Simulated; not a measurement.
# Run report: BNH$_{4}$, single-point calculation

BNH$_{4}$, computed with RHF-MP2, frozen core/def2-QZVPP.

The geometry comes from this level: PBE0-D4/def2-TZVP.

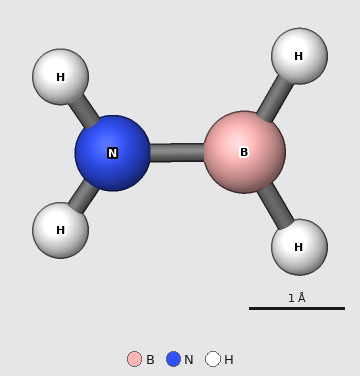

The structure as given in the input (ball-and-stick view, seen at a tilt).

Input file
```yaml
crystal:
  periodic: [false, false, false]
  atoms:
    - {symbol: B, position_ang: [-1.175853, -0.417939, 0.888430]}
    - {symbol: N, position_ang: [-0.530740, 0.803576, 0.790405]}
    - {symbol: H, position_ang: [-2.161867, -0.501127, 1.561992]}
    - {symbol: H, position_ang: [-0.730541, -1.358562, 0.297031]}
    - {symbol: H, position_ang: [0.301228, 0.945219, 0.243104]}
    - {symbol: H, position_ang: [-0.849043, 1.634383, 1.259664]}
basis:
  gaussian: {orbitals: "def2-QZVPP.json"}
correlation: {method: mp2}
```

Launch command:
```bash
dft run in.yaml --threads 4 --pin off --events-out ev --progress --plain --max-ram 9574MiB
```

Log
```
Functional definition: HF
  name "HF"
  cite "Fock, Z. Phys. 61, 126 (1930) doi:10.1007/BF01340294"
  parent pbe
  exchange = exact_x
  correlation = 0
1386 factors; integrals over basis functions are off by at most 8.2e-4 eV
mean field evaluation 1: about -2216.3514 eV, gradient 3.3e1 eV
mean field evaluation 2: about -2216.3522 eV, gradient 3.3e1 eV
mean field evaluation 4: about -2218.6307 eV, gradient 2.6e0 eV
mean field evaluation 8: about -2218.6528 eV, gradient 7.8e-2 eV
mean field -2218.65280328 eV, -81.5339866636 hartree, gradient 1.6e-6 eV, S^2 0.000000; 0 other end points of the search recorded, 0 dependent functions left out
2 core orbitals not correlated: weight in the atoms' cores, before any rotation towards them, 1.000 or more for the frozen orbitals, at most 0.000 for the correlated occupied ones
reference -2218.65280328 eV, -81.5339866636 hartree; 6, 6 occupied and 226, 226 virtual orbitals, 1386 factors
second order -9.49208098 eV of doubles, -0.00000000 eV of singles
Total energy: -2228.14488426 eV, -81.8828142058 hartree
```

Summary

- outcome: converged
- total energy: −2228.1449 eV
- mean-field energy: −2218.6528 eV
- SCF solution under orbital rotations: stable
- hardware: 4 threads of Arm Neoverse V2, 23 GiB of memory available, shared host
- wall time: 1.6 s (CPU time 5.8 s)
- peak memory: 0.53 GiB
